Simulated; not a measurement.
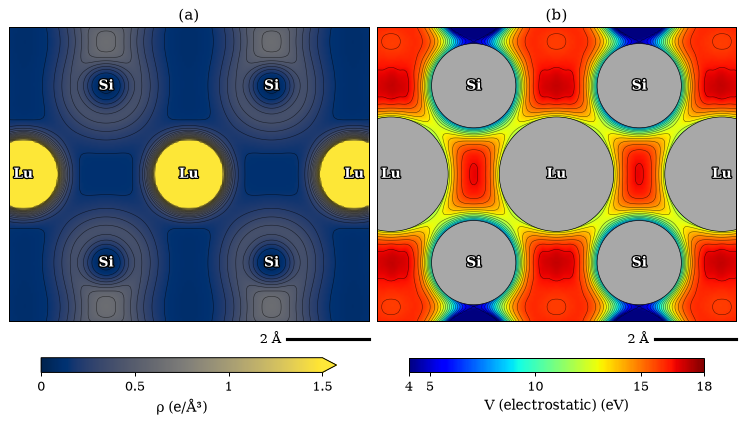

Figure 1: LuSi₂. (a) valence charge density (pseudo); (b) electrostatic potential (local pseudopotential plus Hartree) felt by an electron on the (110) plane of the conventional cell. Grey discs cover the atomic cores in the potential map.

Space group P6/mmm; computed pressure about 15 GPa in this cell.

Method: Kohn-Sham DFT of a periodic cell, r2SCAN, spin-orbit coupling, built-in PAW.

In a PAW calculation such maps are meaningful between the atoms, not at the nuclei.

Input

```
crystal:
  lattice:
    - [3.75, 0.0, 0.0]
    - [-1.875, 3.2475952642, 0.0]
    - [0.0, 0.0, 4.05]
  atoms:
    - { symbol: Lu, position: [0.0, 0.0, 0.0] }
    - { symbol: Si, position: [0.6666666667, 0.3333333333, 0.5] }
    - { symbol: Si, position: [0.3333333333, 0.6666666667, 0.5] }
hamiltonian:
  xc: r2scan
  pseudopotentials: { kind: paw_fr }
magnetization:
  noncollinear: true
  spin_orbit: true
kpoints:
  mp_grid: { grid: [8, 8, 7] }
  band_path:
    path:
      - [[0.0, 0.0, 0.0], [0.5, 0.0, 0.0], [0.3333333333, 0.3333333333, 0.0], [0.0, 0.0, 0.0], [0.0, 0.0, 0.5], [0.5, 0.0, 0.5], [0.3333333333, 0.3333333333, 0.5], [0.0, 0.0, 0.5]]
      - [[0.5, 0.0, 0.5], [0.5, 0.0, 0.0]]
      - [[0.3333333333, 0.3333333333, 0.0], [0.3333333333, 0.3333333333, 0.5]]
    npoints: 14
scf:
  occupations: { method: fermi_dirac, width: 0.05 }
  n_extra_bands: 7
output:
  forces: true
  stress: true
  eigenvalues: true
  fatbands: false
  write_density: true
  write_potential: true
  elf: true
  volumetric_format: npy
```

Run with:

```sh
dft run input.yaml --threads 2 --pin off --max-ram 5632MiB --backend cpu --events-out ev --progress --plain --runs-dir out
```

Below, planes, directions and counts refer to the conventional cell (a = 3.75 Å, b = 3.75 Å, c = 4.05 Å, α = 90.00°, β = 90.00°, γ = 120.00°).

Question: Interpret the plot.

Answer: The plane passes through Lu and Si nuclei. Lu–Si (2.96 Å): ρ at the midpoint is about 0.2 e/Å³. Between the atoms the lowest density in this plane is 0.1 e/Å³. Outside the cores the potential energy rises away from the atoms and is highest about 2.0 Å from the nearest atoms; its zero is arbitrary.

Question: Does the calculation give a band gap?

Answer: It is gapless in this calculation (a metal or semimetal).

Time and hardware: the r2SCAN band structure with spin-orbit coupling behind this (3 atoms in its input) took 62 s (wall time) on 2 threads of Arm Neoverse V1, with a peak memory of 0.78 GiB. The host was shared with other jobs. The program was a development build.
